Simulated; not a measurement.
Run report: BSiNH5OF, molecular dynamics (part 1 of 2)

The run: molecular dynamics of BSiNH5OF. Method and program: RKS PBE-d4/def2-SVP.

The geometry comes from this level: PBE0-D4/def2-TZVP. Figures and captions count atoms from 1; the log counts them from 0 in places.

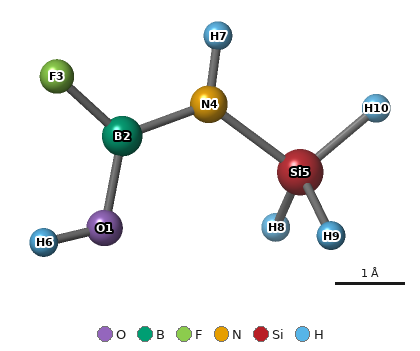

Figure 1. The input geometry (ball-and-stick view, seen at a tilt; atoms are numbered from 1 in the order of the input).

The input:
```yaml
crystal:
  periodic: [false, false, false]
  atoms:
    - {symbol: O, position_ang: [-1.683914, 0.189177, 0.691169]}
    - {symbol: B, position_ang: [-0.599774, 1.002233, 0.553597]}
    - {symbol: F, position_ang: [-0.659096, 2.271890, 0.988531]}
    - {symbol: N, position_ang: [0.576550, 0.505986, -0.043660]}
    - {symbol: Si, position_ang: [0.814411, -1.103909, -0.656373]}
    - {symbol: H, position_ang: [-2.431770, 0.620989, 1.108511]}
    - {symbol: H, position_ang: [1.345384, 1.152746, -0.118461]}
    - {symbol: H, position_ang: [-0.138698, -1.416144, -1.750713]}
    - {symbol: H, position_ang: [0.657127, -2.121203, 0.413085]}
    - {symbol: H, position_ang: [2.202880, -1.152866, -1.182684]}
basis:
  gaussian: {orbitals: def2-SVP}
hamiltonian: {xc: {name: PBE}, dispersion: d4}
md: {timestep: 0.5 fs, n_steps: 30, ensemble: nve, temperature: 700, initial_velocities: maxwell_boltzmann, seed: 22}
```

Hardware: 4 threads of AMD EPYC, 23 GiB of memory available, shared host.

Launched with:
```bash
dft run in.yaml --threads 4 --pin off --events-out ev --progress --plain --max-ram 10444MiB
```

Output:
```
Functional definition: PBE
  name "PBE"
  cite "Perdew, Burke & Ernzerhof, Phys. Rev. Lett. 77, 3865 (1996) doi:10.1103/PhysRevLett.77.3865"
  parent pbe
  parameter kappa = 0.804
  parameter beta = 0.06672455060314922
  exchange = pbe_x(kappa = kappa, mu = beta*pi^2/3)
  correlation = pbe_c(beta = beta)
1103 factors; their error is unknown
mean field evaluation 1: about -14863.6023 eV, gradient 7.6e1 eV
mean field evaluation 2: about -14836.3313 eV, gradient 1.3e2 eV
mean field evaluation 4: about -14874.1243 eV, gradient 1.1e1 eV
mean field evaluation 8: about -14874.3038 eV, gradient 2.0e-1 eV
mean field evaluation 16: about -14874.2416 eV, gradient 1.2e-4 eV
mean field -14874.24163317 eV, -546.6182978957 hartree, gradient 3.3e-5 eV, S^2 0.000000; 0 other end points of the search recorded, 0 dependent functions left out
the calculation of the forces begins
reference -14874.24166828 eV, -546.6182991863 hartree; 24, 24 occupied and 75, 75 virtual orbitals, 1103 factors
md step     0: t =     0.00 fs  T =   700.0 K  F+E_penalty+E_count = -14874.42947751 eV  E_kin = 0.723856 eV  conserved = -14873.70562151 eV  (27 SCF iters)
these checks for a lower state are left out or cut short: starts, cluster_reference, orbital_swaps, neighbouring_geometries, increment
1103 factors; their error is unknown
mean field -14874.24347461 eV, -546.6183655675 hartree, gradient 1.8e-5 eV, S^2 0.000000; 0 other end points of the search recorded, 0 dependent functions left out
the calculation of the forces begins
reference -14874.24350974 eV, -546.6183668585 hartree; 24, 24 occupied and 75, 75 virtual orbitals, 1103 factors
md step     1: t =     0.50 fs  T =   701.6 K  F+E_penalty+E_count = -14874.43113556 eV  E_kin = 0.725479 eV  conserved = -14873.70565611 eV  (29 SCF iters, 3 dispersion substeps)
[... from here on the SCF iterations and repeated set-up lines of each step are left out, up to the last step ...]
md step     2: t =     1.00 fs  T =   693.7 K  F+E_penalty+E_count = -14874.42301012 eV  E_kin = 0.717297 eV  conserved = -14873.70571341 eV  (29 SCF iters, 3 dispersion substeps)
md step     3: t =     1.50 fs  T =   675.5 K  F+E_penalty+E_count = -14874.40430220 eV  E_kin = 0.698561 eV  conserved = -14873.70574098 eV  (27 SCF iters, 3 dispersion substeps)
md step     4: t =     2.00 fs  T =   647.0 K  F+E_penalty+E_count = -14874.37475938 eV  E_kin = 0.669082 eV  conserved = -14873.70567734 eV  (27 SCF iters, 3 dispersion substeps)
md step     5: t =     2.50 fs  T =   609.3 K  F+E_penalty+E_count = -14874.33555728 eV  E_kin = 0.630061 eV  conserved = -14873.70549650 eV  (28 SCF iters, 3 dispersion substeps)
md step     6: t =     3.00 fs  T =   565.2 K  F+E_penalty+E_count = -14874.28968879 eV  E_kin = 0.584470 eV  conserved = -14873.70521902 eV  (28 SCF iters, 3 dispersion substeps)
md step     7: t =     3.50 fs  T =   519.0 K  F+E_penalty+E_count = -14874.24163715 eV  E_kin = 0.536736 eV  conserved = -14873.70490128 eV  (28 SCF iters, 3 dispersion substeps)
md step     8: t =     4.00 fs  T =   475.7 K  F+E_penalty+E_count = -14874.19647709 eV  E_kin = 0.491862 eV  conserved = -14873.70461508 eV  (28 SCF iters, 3 dispersion substeps)
md step     9: t =     4.50 fs  T =   439.4 K  F+E_penalty+E_count = -14874.15875533 eV  E_kin = 0.454335 eV  conserved = -14873.70442082 eV  (29 SCF iters, 3 dispersion substeps)
md step    10: t =     5.00 fs  T =   413.1 K  F+E_penalty+E_count = -14874.13153953 eV  E_kin = 0.427189 eV  conserved = -14873.70435065 eV  (29 SCF iters, 3 dispersion substeps)
md step    11: t =     5.50 fs  T =   397.9 K  F+E_penalty+E_count = -14874.11591019 eV  E_kin = 0.411509 eV  conserved = -14873.70440071 eV  (29 SCF iters, 3 dispersion substeps)
md step    12: t =     6.00 fs  T =   393.1 K  F+E_penalty+E_count = -14874.11102671 eV  E_kin = 0.406494 eV  conserved = -14873.70453300 eV  (30 SCF iters, 3 dispersion substeps)
md step    13: t =     6.50 fs  T =   396.5 K  F+E_penalty+E_count = -14874.11472892 eV  E_kin = 0.410039 eV  conserved = -14873.70468969 eV  (29 SCF iters, 3 dispersion substeps)
md step    14: t =     7.00 fs  T =   405.8 K  F+E_penalty+E_count = -14874.12444235 eV  E_kin = 0.419623 eV  conserved = -14873.70481913 eV  (30 SCF iters, 3 dispersion substeps)
md step    15: t =     7.50 fs  T =   418.8 K  F+E_penalty+E_count = -14874.13798665 eV  E_kin = 0.433086 eV  conserved = -14873.70490089 eV  (30 SCF iters, 3 dispersion substeps)
md step    16: t =     8.00 fs  T =   434.1 K  F+E_penalty+E_count = -14874.15389030 eV  E_kin = 0.448932 eV  conserved = -14873.70495840 eV  (28 SCF iters, 3 dispersion substeps)
md step    17: t =     8.50 fs  T =   450.7 K  F+E_penalty+E_count = -14874.17106441 eV  E_kin = 0.466027 eV  conserved = -14873.70503703 eV  (28 SCF iters, 3 dispersion substeps)
md step    18: t =     9.00 fs  T =   467.1 K  F+E_penalty+E_count = -14874.18814847 eV  E_kin = 0.482984 eV  conserved = -14873.70516460 eV  (28 SCF iters, 3 dispersion substeps)
md step    19: t =     9.50 fs  T =   481.4 K  F+E_penalty+E_count = -14874.20310325 eV  E_kin = 0.497776 eV  conserved = -14873.70532700 eV  (29 SCF iters, 3 dispersion substeps)
md step    20: t =    10.00 fs  T =   491.2 K  F+E_penalty+E_count = -14874.21342491 eV  E_kin = 0.507949 eV  conserved = -14873.70547620 eV  (29 SCF iters, 3 dispersion substeps)
md step    21: t =    10.50 fs  T =   494.5 K  F+E_penalty+E_count = -14874.21686366 eV  E_kin = 0.511304 eV  conserved = -14873.70555947 eV  (28 SCF iters, 3 dispersion substeps)
md step    22: t =    11.00 fs  T =   490.0 K  F+E_penalty+E_count = -14874.21220275 eV  E_kin = 0.506653 eV  conserved = -14873.70555004 eV  (29 SCF iters, 3 dispersion substeps)
md step    23: t =    11.50 fs  T =   477.9 K  F+E_penalty+E_count = -14874.19967768 eV  E_kin = 0.494226 eV  conserved = -14873.70545210 eV  (29 SCF iters, 3 dispersion substeps)
md step    24: t =    12.00 fs  T =   459.9 K  F+E_penalty+E_count = -14874.18089796 eV  E_kin = 0.475600 eV  conserved = -14873.70529831 eV  (28 SCF iters, 3 dispersion substeps)
md step    25: t =    12.50 fs  T =   438.3 K  F+E_penalty+E_count = -14874.15833504 eV  E_kin = 0.453200 eV  conserved = -14873.70513529 eV  (28 SCF iters, 3 dispersion substeps)
md step    26: t =    13.00 fs  T =   415.4 K  F+E_penalty+E_count = -14874.13458299 eV  E_kin = 0.429574 eV  conserved = -14873.70500912 eV  (28 SCF iters, 3 dispersion substeps)
md step    27: t =    13.50 fs  T =   393.3 K  F+E_penalty+E_count = -14874.11163254 eV  E_kin = 0.406682 eV  conserved = -14873.70495094 eV  (29 SCF iters, 3 dispersion substeps)
md step    28: t =    14.00 fs  T =   372.7 K  F+E_penalty+E_count = -14874.09038600 eV  E_kin = 0.385419 eV  conserved = -14873.70496665 eV  (29 SCF iters, 3 dispersion substeps)
md step    29: t =    14.50 fs  T =   353.5 K  F+E_penalty+E_count = -14874.07056769 eV  E_kin = 0.365533 eV  conserved = -14873.70503489 eV  (29 SCF iters, 3 dispersion substeps)
these checks for a lower state are left out or cut short: starts, cluster_reference, orbital_swaps, neighbouring_geometries, increment
1103 factors; their error is unknown
mean field -14873.86760677 eV, -546.6045526793 hartree, gradient 2.3e-5 eV, S^2 0.000000; 0 other end points of the search recorded, 0 dependent functions left out
the calculation of the forces begins
reference -14873.86764304 eV, -546.6045540123 hartree; 24, 24 occupied and 75, 75 virtual orbitals, 1103 factors
1103 factors; their error is unknown
mean field evaluation 256: about -14873.9323 eV, gradient 2.6e-1 eV
mean field -14873.86760677 eV, -546.6045526793 hartree, gradient 2.3e-5 eV, S^2 0.000000; 1 other end points of the search recorded, 0 dependent functions left out
the calculation of the forces begins
reference -14873.86764304 eV, -546.6045540123 hartree; 24, 24 occupied and 75, 75 virtual orbitals, 1103 factors
md step    30: t =    15.00 fs  T =   334.5 K  F+E_penalty+E_count = -14874.05106474 eV  E_kin = 0.345951 eV  conserved = -14873.70511369 eV  (27 SCF iters, 3 dispersion substeps)
```

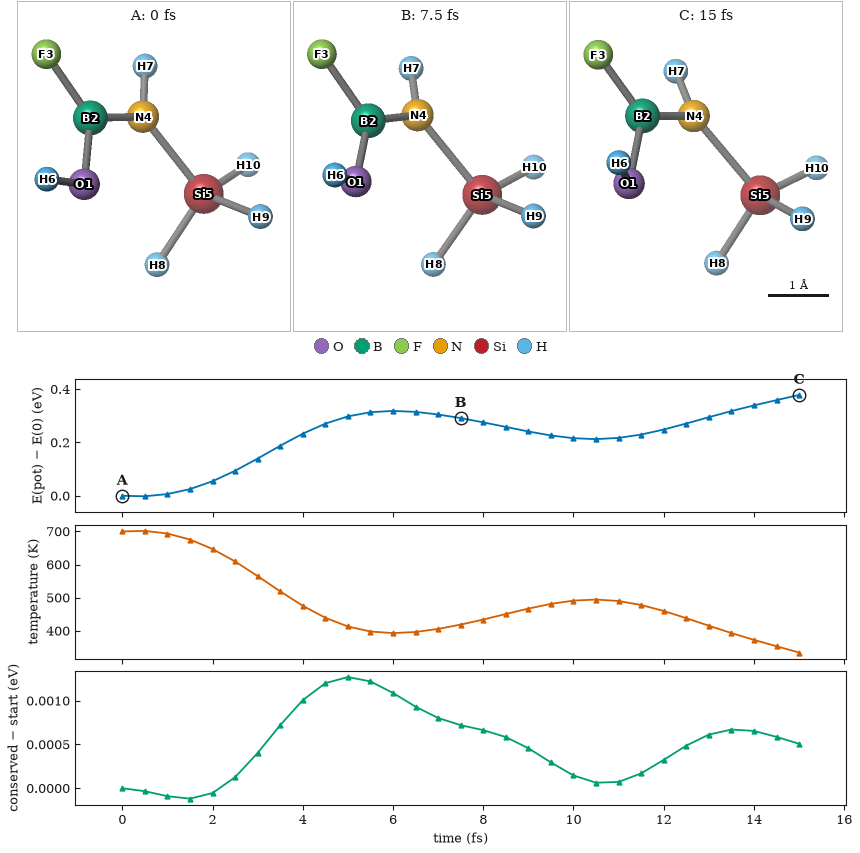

Figure 2. Frames of the molecular dynamics (ball-and-stick, seen at a tilt) above the curves, on which the letters mark them. The trajectory kept here has 31 frames over 15 fs. The temperature starts at 700 K, ranges from 335 to 702 K and averages 436 K over the second half. The potential energy ends 0.378 eV above its first value. The conserved quantity stays within 0.0014 eV. After an unweighted best fit of the last frame on the first, the root-mean-square displacement is 0.25 Å.

```
Total energy: -14874.05110101 eV, -546.6112959683 hartree
Atom 0 at    -1.812235     0.278138     0.717350 Å, force     1.981139     0.253946     0.277342 eV/Å
Atom 1 at    -0.588517     1.026527     0.578722 Å, force    -1.263609    -2.416079    -0.979814 eV/Å
Atom 2 at    -0.691488     2.261611     1.027939 Å, force     0.630861     1.501827     0.489218 eV/Å
Atom 3 at     0.609359     0.532514    -0.099315 Å, force    -0.840726     0.445859     0.164339 eV/Å
Atom 4 at     0.882002    -1.168401    -0.685354 Å, force    -0.405143     1.511600     0.368969 eV/Å
Atom 5 at    -2.225833     0.577722     1.557487 Å, force    -0.061981    -0.023971    -0.498893 eV/Å
Atom 6 at     1.178471     1.345505    -0.424138 Å, force    -0.087989    -0.863861     0.174382 eV/Å
Atom 7 at     0.103713    -1.451954    -1.913458 Å, force    -0.244491    -0.133225    -0.323517 eV/Å
Atom 8 at     0.457846    -2.046566     0.416819 Å, force    -0.137017    -0.366533     0.315938 eV/Å
Atom 9 at     2.308100    -1.391744    -1.013839 Å, force     0.428955     0.090437     0.012036 eV/Å
Dipole moment:     0.177712     0.024016     0.063601 e Å
```

Trajectory as extended XYZ (Å, eV, eV/Å), 31 frames, from step=0 to step=30:
```
10
Properties=species:S:1:pos:R:3:forces:R:3 step=0 time_fs=0.0 energy=-14874.42948 temperature=700.0
O    -1.6839    0.1892    0.6912    0.1960  -0.6213  -0.2755
B    -0.5998    1.0022    0.5536   -0.2104  -0.0245   0.0715
F    -0.6591    2.2719    0.9885    0.0064   0.5256   0.1682
N     0.5766    0.5060   -0.0437   -0.0606   0.0222   0.0291
Si    0.8144   -1.1039   -0.6564   -0.0122  -0.2535  -0.0759
H    -2.4318    0.6210    1.1085   -0.4901   0.3236   0.2869
H     1.3454    1.1527   -0.1185    0.5011   0.4321  -0.0453
H    -0.1387   -1.4161   -1.7507   -0.2088  -0.1087  -0.2660
H     0.6571   -2.1212    0.4131   -0.0275  -0.2704   0.2289
H     2.2029   -1.1529   -1.1827    0.3062  -0.0250  -0.1219
10
Properties=species:S:1:pos:R:3:forces:R:3 step=1 time_fs=0.5 energy=-14874.43114 temperature=701.6
O    -1.6852    0.1964    0.6920   -0.0853  -0.9235  -0.2591
B    -0.6022    0.9944    0.5533   -0.0143   0.5856   0.1707
F    -0.6607    2.2723    0.9901    0.0355   0.2950   0.0954
N     0.5771    0.5093   -0.0445   -0.0763  -0.2645  -0.0546
Si    0.8166   -1.1064   -0.6575    0.0500  -0.2314   0.0003
H    -2.4328    0.6111    1.1280   -0.4118   0.3365   0.2644
H     1.3424    1.1561   -0.1328    0.5244   0.5011  -0.0352
H    -0.1316   -1.4131   -1.7612   -0.1813  -0.1158  -0.2200
H     0.6499   -2.1217    0.4245   -0.0157  -0.1696   0.0971
H     2.2137   -1.1629   -1.1825    0.1748  -0.0135  -0.0591
10
Properties=species:S:1:pos:R:3:forces:R:3 step=2 time_fs=1.0 energy=-14874.42301 temperature=693.7
O    -1.6865    0.2036    0.6927   -0.4698  -1.1837  -0.1868
B    -0.6046    0.9867    0.5530    0.2017   1.1800   0.2604
F    -0.6623    2.2727    0.9916    0.0640   0.0824   0.0289
N     0.5776    0.5125   -0.0454   -0.0254  -0.4860  -0.1409
Si    0.8189   -1.1090   -0.6587    0.1073  -0.2164   0.0668
H    -2.4348    0.6020    1.1481   -0.2475   0.3033   0.1873
H     1.3407    1.1607   -0.1472    0.4771   0.5096  -0.0181
H    -0.1249   -1.4103   -1.7722   -0.1457  -0.1199  -0.1636
H     0.6427   -2.1227    0.4362   -0.0016  -0.0680  -0.0377
H     2.2250   -1.1729   -1.1825    0.0399  -0.0013   0.0037
10
Properties=species:S:1:pos:R:3:forces:R:3 step=3 time_fs=1.5 energy=-14874.40430 temperature=675.5
O    -1.6879    0.2105    0.6934   -0.9260  -1.4129  -0.0682
B    -0.6069    0.9792    0.5528    0.4327   1.7475   0.3389
F    -0.6639    2.2732    0.9931    0.0919  -0.1095  -0.0304
N     0.5782    0.5156   -0.0463    0.0873  -0.6408  -0.2312
Si    0.8211   -1.1115   -0.6598    0.1567  -0.2035   0.1223
H    -2.4374    0.5937    1.1686   -0.0232   0.2412   0.0650
H     1.3401    1.1664   -0.1616    0.3634   0.4590   0.0085
H    -0.1185   -1.4078   -1.7836   -0.1040  -0.1217  -0.0991
H     0.6354   -2.1238    0.4478    0.0138   0.0294  -0.1697
H     2.2363   -1.1830   -1.1825   -0.0923   0.0114   0.0639
10
Properties=species:S:1:pos:R:3:forces:R:3 step=4 time_fs=2.0 energy=-14874.37476 temperature=647.0
O    -1.6894    0.2172    0.6941   -1.4116  -1.6228   0.0790
B    -0.6092    0.9722    0.5526    0.6716   2.2773   0.4051
F    -0.6655    2.2736    0.9947    0.1192  -0.2790  -0.0822
N     0.5787    0.5187   -0.0472    0.2463  -0.7369  -0.3253
Si    0.8234   -1.1141   -0.6610    0.1958  -0.1886   0.1664
H    -2.4401    0.5859    1.1894    0.2265   0.1694  -0.0848
H     1.3403    1.1733   -0.1761    0.1979   0.3596   0.0453
H    -0.1124   -1.4055   -1.7953   -0.0588  -0.1218  -0.0294
H     0.6282   -2.1248    0.4590    0.0295   0.1186  -0.2938
H     2.2475   -1.1930   -1.1824   -0.2164   0.0243   0.1196
10
Properties=species:S:1:pos:R:3:forces:R:3 step=5 time_fs=2.5 energy=-14874.33556 temperature=609.3
O    -1.6911    0.2237    0.6949   -1.8817  -1.8218   0.2331
B    -0.6113    0.9656    0.5526    0.9097   2.7590   0.4584
F    -0.6670    2.2740    0.9962    0.1459  -0.4255  -0.1263
N     0.5793    0.5216   -0.0482    0.4292  -0.7883  -0.4204
Si    0.8256   -1.1167   -0.6621    0.2237  -0.1683   0.1996
H    -2.4422    0.5785    1.2099    0.4663   0.1042  -0.2409
H     1.3411    1.1810   -0.1904    0.0025   0.2279   0.0908
H    -0.1065   -1.4036   -1.8070   -0.0124  -0.1208   0.0427
H     0.6211   -2.1255    0.4695    0.0449   0.1966  -0.4063
H     2.2581   -1.2030   -1.1819   -0.3281   0.0371   0.1693
10
Properties=species:S:1:pos:R:3:forces:R:3 step=6 time_fs=3.0 energy=-14874.28969 temperature=565.2
O    -1.6932    0.2300    0.6956   -2.2960  -2.0133   0.3727
B    -0.6132    0.9597    0.5526    1.1366   3.1829   0.4990
F    -0.6686    2.2744    0.9977    0.1723  -0.5493  -0.1629
N     0.5800    0.5243   -0.0492    0.6115  -0.8121  -0.5123
Si    0.8279   -1.1193   -0.6632    0.2398  -0.1403   0.2228
H    -2.4432    0.5714    1.2298    0.6670   0.0572  -0.3827
H     1.3418    1.1893   -0.2045   -0.1991   0.0828   0.1414
H    -0.1006   -1.4020   -1.8186    0.0330  -0.1190   0.1143
H     0.6140   -2.1258    0.4790    0.0592   0.2616  -0.5043
H     2.2679   -1.2129   -1.1811   -0.4242   0.0496   0.2121
10
Properties=species:S:1:pos:R:3:forces:R:3 step=7 time_fs=3.5 energy=-14874.24164 temperature=519.0
O    -1.6955    0.2359    0.6964   -2.6216  -2.1959   0.4793
B    -0.6148    0.9545    0.5528    1.3412   3.5408   0.5275
F    -0.6701    2.2747    0.9992    0.1985  -0.6510  -0.1926
N     0.5807    0.5270   -0.0504    0.7706  -0.8248  -0.5960
Si    0.8302   -1.1220   -0.6643    0.2443  -0.1032   0.2370
H    -2.4427    0.5644    1.2488    0.8072   0.0348  -0.4926
H     1.3421    1.1978   -0.2182   -0.3849  -0.0576   0.1927
H    -0.0946   -1.4006   -1.8299    0.0754  -0.1170   0.1830
H     0.6071   -2.1254    0.4873    0.0717   0.3124  -0.5855
H     2.2767   -1.2226   -1.1797   -0.5024   0.0615   0.2471
10
Properties=species:S:1:pos:R:3:forces:R:3 step=8 time_fs=4.0 energy=-14874.19648 temperature=475.7
O    -1.6983    0.2414    0.6973   -2.8349  -2.3655   0.5386
B    -0.6162    0.9501    0.5530    1.5129   3.8261   0.5448
F    -0.6716    2.2749    1.0007    0.2246  -0.7316  -0.2156
N     0.5816    0.5294   -0.0516    0.8888  -0.8398  -0.6661
Si    0.8326   -1.1246   -0.6654    0.2375  -0.0559   0.2438
H    -2.4401    0.5575    1.2666    0.8745   0.0393  -0.5570
H     1.3415    1.2061   -0.2315   -0.5373  -0.1785   0.2397
H    -0.0884   -1.3995   -1.8408    0.1131  -0.1151   0.2463
H     0.6004   -2.1243    0.4942    0.0819   0.3486  -0.6488
H     2.2843   -1.2323   -1.1778   -0.5612   0.0725   0.2742
```

Time and hardware: the run behind this (10 atoms in its input) took 20 s of wall time on 4 threads of AMD EPYC 7B13. The machine was shared with other jobs. The program was a development build.
